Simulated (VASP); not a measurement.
**How PAW data sets and SCF solver change a VASP run on Pb (Lead)**

How sensitive are energy and pressure of Pb (Lead) to the PAW data sets and SCF solver? The series runs use LDA. The PAW data sets tried: minimal 64: Pb; recommended 64: Pb_d; recommended 54: Pb_d; gw 64: Pb_d_GW. The SCF solver tried: ALGO = Normal; ALGO = Fast; ALGO = VeryFast; ALGO = All; ALGO = Damped; AMIX = 0.1, BMIX = 0.01; AMIX = 0.8; IMIX = 1, AMIX = 0.2. The start is a cell from a database of measured crystal structures.

Main program and level: VASP 6.6.1; LDA; plane waves and PAW (Pb), in the first sound run; inputs show where later runs differ.

## (1) Starting point

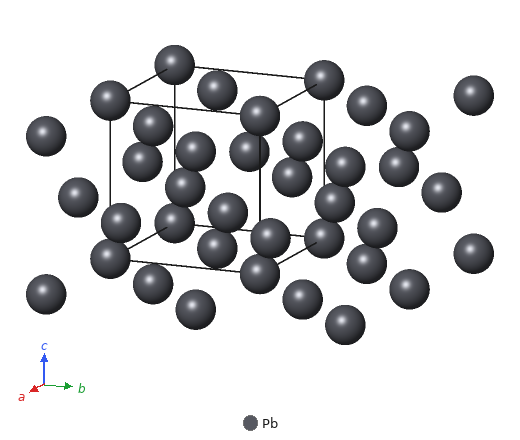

Start, viewed slightly off an axis; lead dark grey. 2×2×1 cells are drawn. This picture shows the conventional cell, with its axes. Some periodic images of atoms are drawn too.

## (2) PAW data sets: minimal 64: Pb

Data sets differ in which electrons are valence and how hard the partial waves are. LDA, the lowest rung, knows the local density alone.

Input file INCAR:

```
SYSTEM = Pb
PREC = Accurate
ENCUT = 400
EDIFF = 1E-06
NELM = 100
ISMEAR = -1
SIGMA = 0.05
LREAL = .FALSE.
ALGO = Normal
GGA = CA
NBANDS = 8
LORBIT = 11
LWAVE = .FALSE.
LCHARG = .FALSE.
KPAR = 2
ISIF = 2
```

Input file POSCAR:

```
Pb
1.0
    0.0000000000      2.4750200000      2.4750200000
    2.4750200000      0.0000000000      2.4750200000
    2.4750200000      2.4750200000      0.0000000000
Pb
1
Direct
    0.0000000000      0.0000000000      0.0000000000
```

Input file KPOINTS:

```
Automatic mesh
0
Gamma
9 9 9
0 0 0
```

The projector-augmented-wave data sets are Pb (PBE family, release 64).

Launch:

```bash
$ mpirun -np 2 vasp_std
```

The program printed:

```text
[banner, memory and clock lines left out]
running    2 mpi-ranks, on    1 nodes
 distrk:  each k-point on    1 cores,    2 groups
 distr:  one band on    1 cores,    1 groups

 POSCAR found type information on POSCAR Pb
 POSCAR found :  1 types and       1 ions
|                                                                             |
|               ----> ADVICE to this user running VASP <----                  |
|                                                                             |
|     You enforced a specific xc type in the INCAR file but a different       |
|     [... a line on the potential file left out ...]
|     I HOPE YOU KNOW WHAT YOU ARE DOING!                                     |
|                                                                             |

 LDA part: xc-table for (Slater(with rela. corr.)+CA(PZ))
 , standard interpolation
 POSCAR, INCAR and KPOINTS ok, starting setup
 FFT: planning ... GRIDC
 FFT: planning ... GRID_SOFT
 FFT: planning ... GRID
 WAVECAR not read
 entering main loop
       N       E                     dE             d eps       ncg     rms          rms(c)
DAV:   1     0.205019721400E+00    0.20502E+00   -0.12725E+03   560   0.298E+02
DAV:   2    -0.425785431909E+01   -0.44629E+01   -0.42513E+01   792   0.311E+01
DAV:   3    -0.429613501247E+01   -0.38281E-01   -0.38274E-01   704   0.327E+00
DAV:   4    -0.429618748564E+01   -0.52473E-04   -0.52473E-04   848   0.137E-01
DAV:   5    -0.429618754244E+01   -0.56801E-07   -0.57073E-07   760   0.335E-03    0.477E+00
DAV:   6    -0.428630578758E+01    0.98818E-02   -0.27836E-03   696   0.178E-01    0.290E+00
DAV:   7    -0.428077002932E+01    0.55358E-02   -0.67579E-03   592   0.276E-01    0.230E-01
DAV:   8    -0.428082749802E+01   -0.57469E-04   -0.58467E-05   880   0.401E-02    0.426E-02
DAV:   9    -0.428082581934E+01    0.16787E-05   -0.25023E-06   736   0.593E-03    0.369E-03
DAV:  10    -0.428082575499E+01    0.64352E-07   -0.63280E-07   616   0.296E-03
   1 F= -.42808258E+01 E0= -.42792750E+01  d E =-.310148E-02
```

Run time: 2.2 s. Hardware: 2 MPI ranks of Intel Xeon 6975P-C (Granite Rapids), shared host; peak memory 0.23 GiB.

Lines that name or quote the potential files are left out of all logs, and their timing lines are given in words.

From OUTCAR (step 2):

```text
ion  position               nearest neighbor table
   1  0.000  0.000  0.000-

  LATTYP: Found a face centered cubic cell.
 ALAT       =     4.9500400000

 Subroutine GETGRP returns: Found 48 space group operations
 (whereof 48 operations were pure point group operations)

The static configuration has the point symmetry O_h .

 Found     35 irreducible k-points:

   k-points           NKPTS =     35   k-points in BZ     NKDIM =     35   number of bands    NBANDS=      8

   dimension x,y,z NGX =    24 NGY =   24 NGZ =   24
   dimension x,y,z NGXF=    48 NGYF=   48 NGZF=   48

   ENCUT  =  400.0 eV  29.40 Ry    5.42 a.u.   5.71  5.71  5.71*2*pi/ulx,y,z

   NELECT =       4.0000    total number of electrons

 k-points in reciprocal lattice and weights: Automatic mesh
   0.00000000  0.00000000  0.00000000       0.001
   0.11111111  0.00000000  0.00000000       0.011
   0.22222222  0.00000000  0.00000000       0.011
   0.33333333  0.00000000  0.00000000       0.011
   0.44444444  0.00000000  0.00000000       0.011
   0.11111111  0.11111111  0.00000000       0.008
   0.22222222  0.11111111  0.00000000       0.033
   0.33333333  0.11111111  0.00000000       0.033
   0.44444444  0.11111111  0.00000000       0.033
[...]
-0.33333333  0.44444444  0.11111111       0.033
  -0.33333333  0.44444444  0.22222222       0.033

 average (electrostatic) potential at core
       1 -42.4824

 E-fermi :   4.4974

 k-point     1 :       0.0000    0.0000    0.0000
  band No.  band energies     occupation
      1      -7.0968      2.00000
      2      12.0532      0.00000
      3      12.0532      0.00000
      4      12.0532      0.00000
      5      14.5172      0.00000
      6      16.0737      0.00000
    ...

 k-point     2 :       0.1111    0.0000    0.0000
  band No.  band energies     occupation
      1      -6.8590      2.00000
      2       9.7077      0.00000
      3      11.7673      0.00000
      4      11.7673      0.00000
      5      14.0517      0.00000
      6      16.9481      0.00000
    ...

 k-point     3 :       0.2222    0.0000    0.0000
  band No.  band energies     occupation
      1      -6.1528      2.00000
      2       6.2445      0.00000
      3      11.1670      0.00000
      4      11.1670      0.00000
      5      13.6842      0.00000
      6      16.5470      0.00000
    ...

  Total       -0.3631975     -0.3631975     -0.3631975     -0.0000000     -0.0000000      0.0000000
  in kB      -19.1905461    -19.1905461    -19.1905461     -0.0000000     -0.0000000      0.0000000
  external PRESSURE =     -19.1905461 kB  Pullay stress =       0.0000000 kB

  energy-cutoff  :      400.00
  volume of cell :       30.32
      direct lattice vectors                 reciprocal lattice vectors
     0.000000000  2.475020000  2.475020000    -0.202018570  0.202018570  0.202018570
     2.475020000  0.000000000  2.475020000     0.202018570 -0.202018570  0.202018570
     2.475020000  2.475020000  0.000000000     0.202018570  0.202018570 -0.202018570

 POSITION                                       TOTAL-FORCE (eV/Angst)
 -----------------------------------------------------------------------------------
      0.00000      0.00000      0.00000         0.000000      0.000000      0.000000
 -----------------------------------------------------------------------------------
    total drift:                                0.000000     -0.000000     -0.000000

  FREE ENERGIE OF THE ION-ELECTRON SYSTEM (eV)
  ---------------------------------------------------
  free  energy   TOTEN  =        -4.2808257550 eV

  energy  without entropy=       -4.2777242701  energy(sigma->0) =       -4.27927501

 total charge
# of ion       s       p       d       tot
------------------------------------------
    1        1.741   1.338   0.072   3.151

[... 3 further parts left out ...]
```

The k-mesh is coarse for a metal. The PAW data sets were made with PBE, though LDA sets exist; this is a small mismatch. The data set Pb keeps the semicore shell frozen, which is cheaper and a little less accurate.

This step gave:

- SCF cycles: 10
- electrons: 4
- bands: 8
- irreducible k-points: 35
- symmetry operations: 48
- free energy (TOTEN): -4.281 eV
- energy at zero smearing: -4.279 eV
- Fermi energy: 4.497 eV
- pressure: -1.919 GPa
- metallic: yes

The series starts at -4.2793 eV an atom and -1.92 GPa, after 10 cycles in 2.2 s.

## (3) PAW data sets: recommended 64: Pb d

This step: LDA; plane waves and PAW (Pb_d) (VASP 6.6.1).

INCAR, as its differences from that of step 2:

```diff
@@ -10,3 +10,3 @@
 GGA = CA
-NBANDS = 8
+NBANDS = 13
 LORBIT = 11
```

POSCAR is that of step 2.

KPOINTS is that of step 2.

The projector-augmented-wave data sets are Pb_d (PBE family, release 64).

Launch:

```bash
$ mpirun -np 2 vasp_std
```

The program printed:

```text
[banner, memory and clock lines left out]
running    2 mpi-ranks, on    1 nodes
[...]
[... a notice as in an earlier step ...]

 LDA part: xc-table for (Slater(with rela. corr.)+CA(PZ))
 , standard interpolation
 POSCAR, INCAR and KPOINTS ok, starting setup
[...]
entering main loop
       N       E                     dE             d eps       ncg     rms          rms(c)
DAV:   1     0.992177475913E+02    0.99218E+02   -0.61461E+03   940   0.103E+03
DAV:   2     0.178100644489E+00   -0.99040E+02   -0.96099E+02   965   0.283E+02
DAV:   3    -0.423586602648E+01   -0.44140E+01   -0.44034E+01  1120   0.678E+01
DAV:   4    -0.433209944259E+01   -0.96233E-01   -0.96214E-01  1104   0.105E+01
[...]
DAV:   8    -0.429857648932E+01    0.37495E-03   -0.54654E-04  1338   0.365E-01    0.993E-03
DAV:   9    -0.429857517402E+01    0.13153E-05   -0.97487E-06  1245   0.533E-02    0.410E-03
DAV:  10    -0.429857538642E+01   -0.21240E-06   -0.32999E-07   750   0.716E-03
   1 F= -.42985754E+01 E0= -.42969974E+01  d E =-.315607E-02
```

The job ended after 1.8 s (2 MPI ranks; peak memory 0.23 GiB; 2.7 s of CPU time).

From OUTCAR (step 3):

```text
  Total       -0.3939522     -0.3939522     -0.3939522     -0.0000000      0.0000000     -0.0000000
  in kB      -20.8155554    -20.8155554    -20.8155554     -0.0000000      0.0000000     -0.0000000
  external PRESSURE =     -20.8155554 kB  Pullay stress =       0.0000000 kB

 POSITION                                       TOTAL-FORCE (eV/Angst)
 -----------------------------------------------------------------------------------
      0.00000      0.00000      0.00000         0.000000     -0.000000      0.000000
 -----------------------------------------------------------------------------------
    total drift:                               -0.000000      0.000000      0.000000

  FREE ENERGIE OF THE ION-ELECTRON SYSTEM (eV)
  ---------------------------------------------------
  free  energy   TOTEN  =        -4.2985753864 eV

  energy  without entropy=       -4.2954193172  energy(sigma->0) =       -4.29699735

[... 1 part as in an earlier step ...]

[... 2 further parts left out ...]
[key lines of the parts left out:]
E-fermi :   6.7994
```

With 14 valence electrons the pressure is -2.08 GPa, -0.16 GPa from the first of the series, after 10 cycles in 1.8 s.

## (4) PAW data sets: recommended 54: Pb d

INCAR is that of step 3.

POSCAR is that of step 3.

KPOINTS is that of step 3.

Potentials, in the order of the species: Pb_d (PBE family, release 54).

Launch:

```bash
$ mpirun -np 2 vasp_std
```

The program printed:

```text
[... set-up lines as in an earlier step ...]
 entering main loop
       N       E                     dE             d eps       ncg     rms          rms(c)
[... 10 cycles as in an earlier step ...]
   1 F= -.42985754E+01 E0= -.42969974E+01  d E =-.315607E-02
```

Wall time 1.8 s (2 MPI ranks); peak memory 0.23 GiB.

Parts of OUTCAR (step 4):

```text
[... 6 parts as in an earlier step ...]

[... 1 further part left out ...]
[key lines of the parts left out:]
E-fermi :   6.7994
```

With 14 valence electrons the pressure is -2.08 GPa, -0.16 GPa from the first of the series, after 10 cycles in 1.8 s.

## (5) PAW data sets: GW 64: Pb d GW

This step: LDA; plane waves and PAW (Pb_d_GW) (VASP 6.6.1).

INCAR, as its differences from that of step 4:

```diff
@@ -10,3 +10,3 @@
 GGA = CA
-NBANDS = 13
+NBANDS = 14
 LORBIT = 11
```

POSCAR is that of step 4.

KPOINTS is that of step 4.

PAW data sets: Pb_d_GW (PBE family, release 64).

Launch:

```bash
$ mpirun -np 2 vasp_std
```

The program printed:

```text
[... set-up lines as in an earlier step ...]
 entering main loop
       N       E                     dE             d eps       ncg     rms          rms(c)
DAV:   1     0.942615780408E+02    0.94262E+02   -0.66949E+03  1230   0.171E+03
DAV:   2    -0.240142909942E+01   -0.96663E+02   -0.91986E+02  1392   0.404E+02
DAV:   3    -0.432388621678E+01   -0.19225E+01   -0.19194E+01  1436   0.516E+01
DAV:   4    -0.434186574275E+01   -0.17980E-01   -0.17979E-01  1210   0.378E+00
[...]
DAV:   8    -0.429770520515E+01    0.40306E-03   -0.59922E-04  1492   0.610E-01    0.783E-03
DAV:   9    -0.429770761744E+01   -0.24123E-05   -0.81383E-06  1262   0.477E-02    0.396E-03
DAV:  10    -0.429770775960E+01   -0.14216E-06   -0.43140E-07   832   0.125E-02
   1 F= -.42977078E+01 E0= -.42961304E+01  d E =-.315472E-02
```

It took 2.8 s on 2 MPI ranks; peak memory 0.25 GiB.

Parts of OUTCAR (step 5):

```text
  Total       -0.4779338     -0.4779338     -0.4779338     -0.0000000     -0.0000000     -0.0000000
  in kB      -25.2529545    -25.2529545    -25.2529545     -0.0000000     -0.0000000     -0.0000000
  external PRESSURE =     -25.2529545 kB  Pullay stress =       0.0000000 kB

 POSITION                                       TOTAL-FORCE (eV/Angst)
 -----------------------------------------------------------------------------------
      0.00000      0.00000      0.00000        -0.000000      0.000000      0.000000
 -----------------------------------------------------------------------------------
    total drift:                                0.000000      0.000000     -0.000000

  FREE ENERGIE OF THE ION-ELECTRON SYSTEM (eV)
  ---------------------------------------------------
  free  energy   TOTEN  =        -4.2977077596 eV

  energy  without entropy=       -4.2945530387  energy(sigma->0) =       -4.29613040

[... 1 part as in an earlier step ...]

[... 2 further parts left out ...]
[key lines of the parts left out:]
E-fermi :   3.2734
```

With 16 valence electrons the pressure is -2.53 GPa, -0.61 GPa from the first of the series, after 10 cycles in 2.8 s.

## (6) The PAW data sets series as a table

This step: convergence of LDA results with the datasets; plane waves and PAW (VASP 6.6.1).

Derived from the runs above.

Results of the series, by row:

| setting | status | pressure (GPa) | SCF cycles | wall time (s) |
| --- | --- | --- | --- | --- |
| minimal 64: Pb, 400 eV | converged | -1.919 | 10 | 2.2 |
| recommended 64: Pb_d, 400 eV | converged | -2.082 | 10 | 1.8 |
| recommended 54: Pb_d, 400 eV | converged | -2.082 | 10 | 1.8 |
| gw 64: Pb_d_GW, 400 eV | converged | -2.525 | 10 | 2.8 |

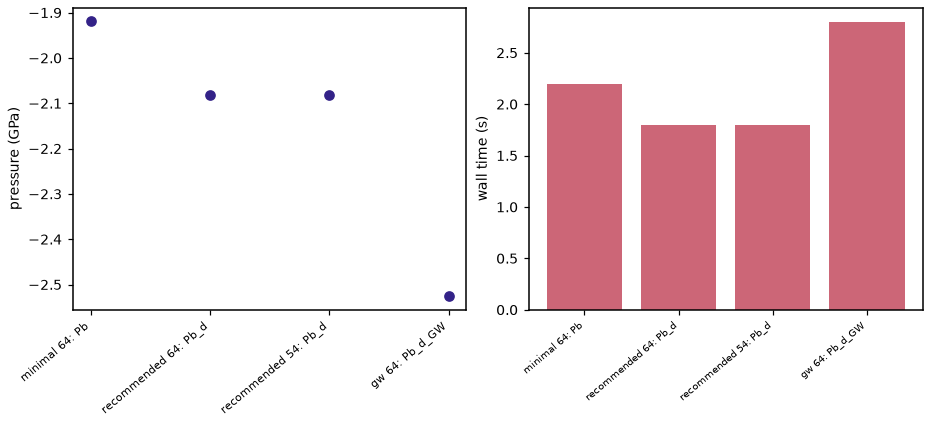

The pressure and the wall time by setting.

## (7) SCF solver: ALGO = Normal

This step: LDA; plane waves and PAW (Pb_d) (VASP 6.6.1).

All solvers should reach one answer; they differ in cycles and robustness.

INCAR, as its differences from that of step 5:

```diff
@@ -10,3 +10,3 @@
 GGA = CA
-NBANDS = 14
+NBANDS = 13
 LORBIT = 11
```

POSCAR is that of step 5.

KPOINTS is that of step 5.

PAW data sets: Pb_d (PBE family, release 64).

Launch:

```bash
$ mpirun -np 2 vasp_std
```

The program printed:

```text
[... set-up lines as in an earlier step ...]
 entering main loop
       N       E                     dE             d eps       ncg     rms          rms(c)
[... 10 cycles as in an earlier step ...]
   1 F= -.42985754E+01 E0= -.42969974E+01  d E =-.315607E-02
```

Run time: 2.4 s. Hardware: 2 MPI ranks; peak memory 0.22 GiB.

OUTCAR, selected parts (step 7):

```text
   NELECT =      14.0000    total number of electrons

 E-fermi :   6.7994

 k-point     1 :       0.0000    0.0000    0.0000
  band No.  band energies     occupation
    ...
      2      -9.9805      2.00000
      3      -9.9805      2.00000
      4      -9.8355      2.00000
      5      -9.8355      2.00000
      6      -4.8341      2.00000
      7      14.2978      0.00000
      8      14.2978      0.00000
      9      14.2978      0.00000
     10      16.7911      0.00000
     11      18.4137      0.00000
    ...

[... 12 parts as in an earlier step ...]

[... 9 further parts left out ...]
```

Numbers from this step:

```
electrons               : 14
bands                   : 13
free energy (TOTEN)     : -4.299 eV
energy at zero smearing : -4.297 eV
Fermi energy            : 6.799 eV
pressure                : -2.082 GPa
```

The series starts at -4.2970 eV an atom and -2.08 GPa, after 10 cycles in 2.4 s.

## (8) SCF solver: ALGO = Fast

INCAR, as its differences from that of step 7:

```diff
@@ -8,3 +8,3 @@
 LREAL = .FALSE.
-ALGO = Normal
+ALGO = Fast
 GGA = CA
```

POSCAR is that of step 7.

KPOINTS is that of step 7.

Launch:

```bash
$ mpirun -np 2 vasp_std
```

The program printed:

```text
[... set-up lines as in an earlier step ...]
 entering main loop
       N       E                     dE             d eps       ncg     rms          rms(c)
[... 5 cycles as in an earlier step ...]
RMM:   6    -0.430439461319E+01    0.32240E-01   -0.40072E-02  1088   0.305E+00    0.341E-01
RMM:   7    -0.429861855780E+01    0.57761E-02   -0.19866E-02  1095   0.167E+00    0.869E-02
RMM:   8    -0.429850555491E+01    0.11300E-03   -0.30119E-03  1348   0.703E-01    0.167E-02
RMM:   9    -0.429856157784E+01   -0.56023E-04   -0.62869E-04  1280   0.244E-01    0.165E-02
RMM:  10    -0.429858182519E+01   -0.20247E-04   -0.24062E-04  1180   0.283E-01    0.207E-02
RMM:  11    -0.429857021852E+01    0.11607E-04   -0.91572E-05  1274   0.128E-01    0.968E-04
RMM:  12    -0.429857486872E+01   -0.46502E-05   -0.46455E-05  1243   0.669E-02    0.190E-03
RMM:  13    -0.429857542887E+01   -0.56015E-06   -0.54946E-06   924   0.267E-02
   1 F= -.42985754E+01 E0= -.42969973E+01  d E =-.315623E-02
```

Run time: 2.8 s. Hardware: 2 MPI ranks; peak memory 0.22 GiB.

Parts of OUTCAR (step 8):

```text
  Total       -0.3815672     -0.3815672     -0.3815672     -0.0000000     -0.0000000     -0.0000000
  in kB      -20.1611598    -20.1611598    -20.1611598     -0.0000000     -0.0000000     -0.0000000
  external PRESSURE =     -20.1611598 kB  Pullay stress =       0.0000000 kB

 POSITION                                       TOTAL-FORCE (eV/Angst)
 -----------------------------------------------------------------------------------
      0.00000      0.00000      0.00000         0.000000     -0.000000     -0.000000
 -----------------------------------------------------------------------------------
    total drift:                                0.000000     -0.000000     -0.000000

  FREE ENERGIE OF THE ION-ELECTRON SYSTEM (eV)
  ---------------------------------------------------
  free  energy   TOTEN  =        -4.2985754289 eV

  energy  without entropy=       -4.2954191971  energy(sigma->0) =       -4.29699731

[... 2 parts as in an earlier step ...]

[... 1 further part left out ...]
[key lines of the parts left out:]
E-fermi :   6.7993
```

Against the first of the series the energy stays within 0.01 meV an atom; the pressure moves by +0.07 GPa, after 13 cycles in 2.8 s.

## (9) SCF solver: ALGO = VeryFast

INCAR, as its differences from that of step 8:

```diff
@@ -8,3 +8,3 @@
 LREAL = .FALSE.
-ALGO = Fast
+ALGO = VeryFast
 GGA = CA
```

POSCAR is that of step 8.

KPOINTS is that of step 8.

Launch:

```bash
$ mpirun -np 2 vasp_std
```

The program printed:

```text
[... set-up lines as in an earlier step ...]
 entering main loop
       N       E                     dE             d eps       ncg     rms          rms(c)
RMM:   1     0.131045380306E+03    0.13105E+03   -0.43294E+03   455   0.888E+02
RMM:   2     0.127512814614E+01   -0.12977E+03   -0.13411E+03   455   0.245E+02
RMM:   3    -0.151211998978E+01   -0.27872E+01   -0.10541E+02   455   0.134E+02
RMM:   4    -0.375432752149E+01   -0.22422E+01   -0.18645E+01   455   0.628E+01
[...]
RMM:  18    -0.429857168756E+01    0.86575E-05   -0.75032E-05  1293   0.104E-01    0.128E-03
RMM:  19    -0.429857498068E+01   -0.32931E-05   -0.33575E-05  1264   0.626E-02    0.138E-03
RMM:  20    -0.429857534370E+01   -0.36302E-06   -0.30913E-06   904   0.244E-02
   1 F= -.42985753E+01 E0= -.42969972E+01  d E =-.315624E-02
```

Elapsed: 3.2 s, on 2 MPI ranks; peak memory 0.22 GiB.

OUTCAR, selected parts (step 9):

```text
  Total       -0.3860436     -0.3860436     -0.3860436      0.0000000     -0.0000000     -0.0000000
  in kB      -20.3976816    -20.3976816    -20.3976816      0.0000000     -0.0000000     -0.0000000
  external PRESSURE =     -20.3976816 kB  Pullay stress =       0.0000000 kB

 POSITION                                       TOTAL-FORCE (eV/Angst)
 -----------------------------------------------------------------------------------
      0.00000      0.00000      0.00000         0.000000      0.000000      0.000000
 -----------------------------------------------------------------------------------
    total drift:                               -0.000000      0.000000      0.000000

  FREE ENERGIE OF THE ION-ELECTRON SYSTEM (eV)
  ---------------------------------------------------
  free  energy   TOTEN  =        -4.2985753437 eV

  energy  without entropy=       -4.2954190993  energy(sigma->0) =       -4.29699722

[... 2 parts as in an earlier step ...]

[... 1 further part left out ...]
[key lines of the parts left out:]
E-fermi :   6.7994
```

Against the first of the series the energy stays within 0.01 meV an atom; the pressure moves by +0.04 GPa, after 20 cycles in 3.2 s.

(Part 1 of 2 ends here.)

[Lines on the potential files, build, host, timing and source positions are cut from VASP's logs without a mark.]

[Logs are printed without paths, hosts, clocks, repeated set-up lines and the standing remarks that a program may print on its own settings, such as how far it seeks lower states.]

[Hosts, paths, dates, database ids (printed as entryN), source tags and the programs' standing remarks are cut or masked in the printed files.]

[A measured line is paired with the nearest computed mode of its activity, which favours agreement.]

[In band tables of VASP the shares of atoms and orbitals are scaled to a sum of 1 inside the atoms' spheres.]
